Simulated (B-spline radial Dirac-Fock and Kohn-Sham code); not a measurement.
**Am⁶⁹⁺: core levels and X-ray properties**

Wanted for americium as Am⁶⁹⁺: its X-ray form factor and Compton profile, the binding energy of each subshell and how cheaper methods do for the levels.

Method: a free atom or ion on a radial basis; each step names its model; computed with B-spline radial Dirac-Fock and Kohn-Sham code, version 2.

### 1 The atom as given

The Am⁶⁹⁺ ion in the configuration [Ar] 3d8.

* nuclear charge: 95
* electrons: 26
* mass number: 243
* nuclear rms radius: 5.9048 fm

### 2 Scattering by the electron cloud

Model: Dirac-Fock average of configuration, finite nucleus; form factor of the spherical density, Waller-Hartree incoherent function, impulse-approximation Compton profiles.

Settings, as recorded:

```ini
task = scatter
Z = 95
charge = 69
configuration = 1s2 2s2 2p6 3s2 3p6 3d8
mass_number = 243
rms_radius = 5.9048  # fm
s = [0.0, 0.05, 0.1, 0.15, 0.2, 0.25, 0.3, 0.35, 0.4, 0.45, 0.5, 0.6, 0.7, 0.8, 0.9, 1.0, 1.1, 1.2, 1.4, 1.6, 1.8, 2.0, 2.5, 3.0, 3.5, 4.0, 5.0, 6.0]  # 1/A
pz = [0, 0.1, 0.14, 0.19, 0.27, 0.37, 0.52, 0.72, 1.0, 1.4, 1.9, 2.7, 3.7, 5.1, 7.1, 9.9, 14.0, 19.0, 27.0, 37.0, 51.0]  # a.u.
photon_energy = [1000, 2000, 17479.3, 20000, 30000, 50000, 100000, 500000]  # eV
```

Main fields of the result record, rounded:

```text
{
  "status": "converged",
  "form_factor [e]": [26.0, 25.993, 25.974, 25.942, 25.896, 25.838, 25.767, 25.684, 25.588, 25.48, 25.36, 25.086, 24.766, 24.405, 24.004, 23.567, 23.097, 22.597, 21.522, 20.372, 19.175, 17.959, 14.991, 12.35, 10.192, 8.5431, 6.4905, 5.4288],
  "incoherent": [7.7222e-11, 0.0057011, 0.022789, 0.051216, 0.090906, 0.14175, 0.20361, 0.27632, 0.35969, 0.45349, 0.55747, 0.7949, 1.0695, 1.3786, 1.7192, 2.088, 2.4818, 2.8972, 3.7794, 4.7083, 5.66, 6.6139, 8.9069, 10.959, 12.729, 14.235, 16.626, 18.424],
  "compton_total [1/a.u.]": [0.63465, 0.63463, 0.63462, 0.63459, 0.63453, 0.63443, 0.63421, 0.63381, 0.63302, 0.63146, 0.62877, 0.62276, 0.61227, 0.59208, 0.5528, 0.48194, 0.367, 0.24851, 0.13473, 0.068582, 0.030822],
  "shells": ["1s1/2", "2s1/2", "2p1/2", "2p3/2", "3s1/2", "3p1/2", "3p3/2", "3d3/2", "3d5/2"],
  "occupation": [2.0, 2.0, 2.0, 4.0, 2.0, 2.0, 4.0, 3.2, 4.8],
  "mean_momentum [a.u.]": [118.61, 42.294, 54.639, 43.14, 21.628, 25.583, 22.291, 26.56, 25.569],
  "r2 [bohr^2]": 0.35323,
  "r_inverse [1/bohr]": 650.84,
  "r1 [bohr]": 2.5547,
  "coherent [b]": [449.41, 448.54, 373.2, 353.98, 276.5, 162.47, 63.53, 4.2055],
  "incoherent_cross_section [b]": [0.0049067, 0.019496, 1.2227, 1.5285, 2.7937, 4.9065, 7.3639, 6.862],
  "radial_jk": {
    "3d": {"j0": [1.0, 0.99966, 0.99863, 0.99691, 0.99452, 0.99145, 0.98771, 0.9833, 0.97825, 0.97255, 0.96622, 0.95173, 0.93488, 0.91581, 0.89467, 0.87163, 0.84684, 0.82051, 0.76393, 0.70343, 0.64055, 0.57675, 0.42161, 0.28475, 0.17465, 0.0931, 0.0023026, -0.026728], "j2": [0.0, 0.00013743, 0.00054931, 0.0012344, 0.0021907, 0.0034154, 0.0049047, 0.0066544, 0.0086593, 0.010913, 0.01341, 0.019102, 0.025669, 0.033037, 0.041121, 0.049833, 0.059078, 0.068756, 0.08901, 0.10979, 0.1303, 0.14985, 0.19074, 0.21583, 0.2237, 0.2166, 0.17455, 0.1221], "j4": [0.0, 7.5774e-09, 1.2115e-07, 6.126e-07, 1.9329e-06, 4.7088e-06, 9.7386e-06, 1.7986e-05, 3.0574e-05, 4.8776e-05, 7.4007e-05, 0.00015187, 0.00027791, 0.00046742, 0.00073681, 0.0011031, 0.0015837, 0.0021953, 0.0038759, 0.006258, 0.0094245, 0.013419, 0.026917, 0.044324, 0.063324, 0.081274, 0.10616, 0.11213], "r2": 0.018652, "r4": 0.00058604, "r6": 2.7851e-05}
  }
}
```

The scattering functions against s = sin θ / λ:

| s (1/Å) | f (e) | f / N | S(s) |
| --- | --- | --- | --- |
| 0 | 26.00 | 1.000 | 0 |
| 0.100 | 25.97 | 0.999 | 0.02279 |
| 0.200 | 25.90 | 0.996 | 0.09091 |
| 0.300 | 25.77 | 0.991 | 0.2036 |
| 0.400 | 25.59 | 0.984 | 0.3597 |
| 0.500 | 25.36 | 0.975 | 0.5575 |
| 0.700 | 24.77 | 0.953 | 1.070 |
| 0.900 | 24.00 | 0.923 | 1.719 |
| 1.10 | 23.10 | 0.888 | 2.482 |
| 1.40 | 21.52 | 0.828 | 3.779 |
| 1.80 | 19.17 | 0.737 | 5.660 |
| 2.50 | 14.99 | 0.577 | 8.907 |
| 3.50 | 10.19 | 0.392 | 12.73 |
| 5.00 | 6.490 | 0.250 | 16.63 |

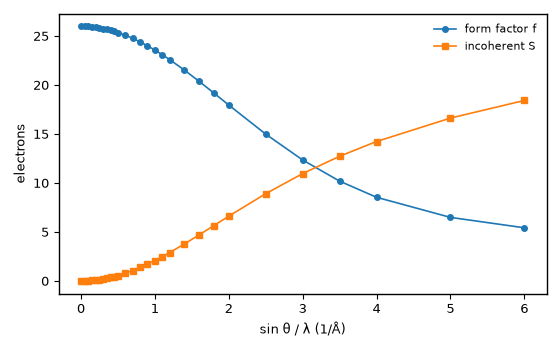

Form factor and incoherent scattering function.

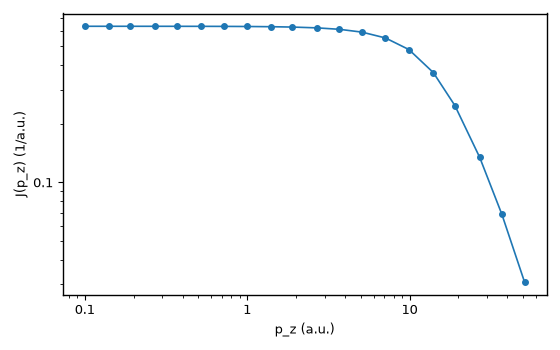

Compton profile, summed over all shells.

### 3 Core and valence levels

Model: Dirac-Fock average of configuration, Delta-SCF, finite nucleus, first-order Breit with its frequency dependence, self-energy and vacuum polarisation.

Settings, as recorded:

```ini
task = binding
```

Main fields of the result record, rounded:

```text
{
  "status": "converged",
  "shells": ["K", "L1", "L2", "L3", "M1", "M2", "M3", "M4,5"],
  "total_energy_parts [Ha]": [-25753.8286, 42.4409507, -4.2081347, -1.12982539, 38.5035723, -9.55849007],
  "koopmans [eV]": [130848.0, 28802.6, 27979.1, 23443.3, 10643.3, 10286.2, 9151.8, 8507.85],
  "dirac_coulomb [eV]": [130792.0, 28784.1, 27955.8, 23425.3, 10640.5, 10282.6, 9149.29, 8504.35],
  "gaunt [eV]": [-590.773, -74.555, -123.737, -77.1476, -17.6532, -28.2804, -17.6899, -11.1944],
  "retardation [eV]": [42.4726, 6.91869, 11.6807, 11.9403, 1.90942, 2.90766, 2.92656, 1.64253],
  "breit_frequency [eV]": [14.0396, -1.10078, -0.609558, 6.53589, -0.295751, -0.549098, 1.55965, 0.0173999],
  "self_energy [eV]": [-390.055, -65.9454, -7.22647, -6.50433, -16.5815, -2.46533, -2.0937, 0.327896],
  "vacuum_polarisation [eV]": [102.038, 16.6914, 2.27011, -0.415248, 4.18471, 0.668583, -0.105515, -0.117686],
  "binding [eV]": [129969.0, 28666.2, 27838.2, 23359.7, 10612.0, 10254.9, 9133.89, 8495.03],
  "mean_radius [bohr]": [0.0130127, 0.053575, 0.0432156, 0.053701, 0.136368, 0.127572, 0.144479, 0.128816]
}
```

total_energy_parts: Dirac-Coulomb, Gaunt, retardation, frequency dependence, self-energy, vacuum polarisation. 

The binding energies by parts, in eV; the parts add up.

| level | -ε | relaxation | Breit | QED | binding |
| --- | --- | --- | --- | --- | --- |
| K | 130847.6 | -55.98 | -534.26 | -288.02 | 129969.4 |
| L1 | 28802.6 | -18.49 | -68.74 | -49.25 | 28666.2 |
| L2 | 27979.1 | -23.29 | -112.67 | -4.96 | 27838.2 |
| L3 | 23443.3 | -18.01 | -58.67 | -6.92 | 23359.7 |
| M1 | 10643.3 | -2.79 | -16.04 | -12.40 | 10612.0 |
| M2 | 10286.2 | -3.54 | -25.92 | -1.80 | 10254.9 |
| M3 | 9151.8 | -2.51 | -13.20 | -2.20 | 9133.9 |
| M4,5 | 8507.8 | -3.50 | -9.53 | 0.21 | 8495.0 |

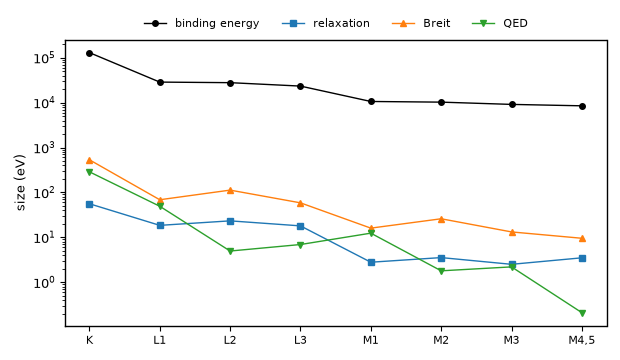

Binding energies and the sizes of their corrections, level by level (signs dropped).

### 4 Dirac LDA, for comparison

Model: Dirac-Kohn-Sham LDA (Slater exchange, VWN correlation), finite nucleus, spherical and without spin polarisation.

The run's settings:

```ini
task = binding-ladder
method = lda,vwn
relativity = dirac
```

Main fields of the result record, rounded:

```text
{
  "status": "converged",
  "shells": ["K", "L1", "L2", "L3", "M1", "M2", "M3", "M4,5"],
  "minus_eigenvalue [eV]": [129931.0, 28450.7, 27702.4, 23177.0, 10487.1, 10161.9, 9036.67, 8411.32],
  "delta_scf [eV]": [130796.0, 28655.2, 27958.8, 23381.9, 10571.7, 10252.5, 9116.88, 8502.69],
  "total_energy [Ha]": -25746.5326,
  "dirac_fock_binding [eV]": [129969.0, 28666.2, 27838.2, 23359.7, 10612.0, 10254.9, 9133.89, 8495.03]
}
```

Against the Dirac-Fock value with Breit and QED (eV):

| level | -ε | miss | ΔSCF | miss | Dirac-Fock |
| --- | --- | --- | --- | --- | --- |
| K | 129931.5 | -37.9 | 130795.8 | +826.4 | 129969.4 |
| L1 | 28450.7 | -215.5 | 28655.2 | -10.9 | 28666.2 |
| L2 | 27702.4 | -135.8 | 27958.8 | +120.6 | 27838.2 |
| L3 | 23177.0 | -182.7 | 23381.9 | +22.2 | 23359.7 |
| M1 | 10487.1 | -124.9 | 10571.7 | -40.3 | 10612.0 |
| M2 | 10161.9 | -93.0 | 10252.5 | -2.4 | 10254.9 |
| M3 | 9036.7 | -97.2 | 9116.9 | -17.0 | 9133.9 |
| M4,5 | 8411.3 | -83.7 | 8502.7 | +7.7 | 8495.0 |

### 5 non-relativistic HF, for comparison

Model: non-relativistic Hartree-Fock, average of configuration, point nucleus.

Settings, as recorded:

```ini
task = binding-ladder
method = hf
relativity = nr
```

Main fields of the result record, rounded:

```text
{
  "status": "converged",
  "shells": ["1s", "2s", "2p", "3s", "3p", "3d"],
  "minus_eigenvalue [eV]": [112863.0, 23687.4, 23098.0, 9170.95, 8897.4, 8434.94],
  "delta_scf [eV]": [112823.0, 23674.1, 23081.8, 9169.08, 8895.14, 8431.52],
  "total_energy [Ha]": -23074.5158
}
```

Against the Dirac-Fock value with Breit and QED (eV):

| level | -ε | miss | ΔSCF | miss | Dirac-Fock |
| --- | --- | --- | --- | --- | --- |
| 1s | 112862.7 | -17106.7 | 112822.8 | -17146.6 | 129969.4 |
| 2s | 23687.4 | -4978.8 | 23674.1 | -4992.1 | 28666.2 |
| 2p | 23098.0 | -1754.5 | 23081.8 | -1770.8 | 24852.5 |
| 3s | 9171.0 | -1441.1 | 9169.1 | -1442.9 | 10612.0 |
| 3p | 8897.4 | -610.2 | 8895.1 | -612.4 | 9507.6 |
| 3d | 8434.9 | -60.1 | 8431.5 | -63.5 | 8495.0 |

Spin-orbit partners are averaged with weights 2j + 1.

### 6 Methods side by side

| method | level | eigenvalue miss (%) | ΔSCF miss (%) | time |
| --- | --- | --- | --- | --- |
| Dirac LDA | K | -0.03 | +0.64 | 1.2 s |
| non-relativistic HF | 1s | -13.16 | -13.19 | 0.17 s |
| Dirac-Fock + Breit + QED | all | - | reference | 2 s |

Times cover the ground state and all hole states of a step, on one thread of a shared host; states solved in an earlier step are reused, and a first call can include compiling.

### 7 What came out

```
                                  quantity                   value
          rms radius of the electron cloud              0.117 bohr
                     form factor halves at                 2.9 1/Å
                   Compton profile at zero           0.6346 1/a.u.
              deepest level listed, K (1s)             129969.4 eV
                    least bound, M4,5 (3d)               8495.0 eV
     ionisation energy, NIST (theoretical)              8390.00 eV
           Dirac LDA, K: eigenvalue / ΔSCF  129931.5 / 130795.8 eV
non-relativistic HF, 1s: eigenvalue / ΔSCF  112862.7 / 112822.8 eV
```

**Reading.** The form factor starts at the 26 electrons and halves by s = 2.9 1/Å. Incoherent scattering outweighs coherent from 500 keV on, among the energies asked. For K (1s), relaxation takes off 56.0 eV, Breit terms shift it by -534.26 and QED by -288.02 eV. NIST's ionisation energy differs by -105.03 eV from the least binding energy; the calculation averages open shells over their j components and terms. Dirac LDA misses the K level by 0.0 % with its eigenvalue and by +0.6 % with ΔSCF. Breit and QED terms, which only the reference holds, shift this level by tenths of a per cent, so the eigenvalue's nearness can be cancellation. Non-relativistic HF misses the 1s level by -13.2 % with its eigenvalue and by -13.2 % with ΔSCF, as relativity is missing. The Hartree-Fock and Dirac-Fock values hold no electron correlation.
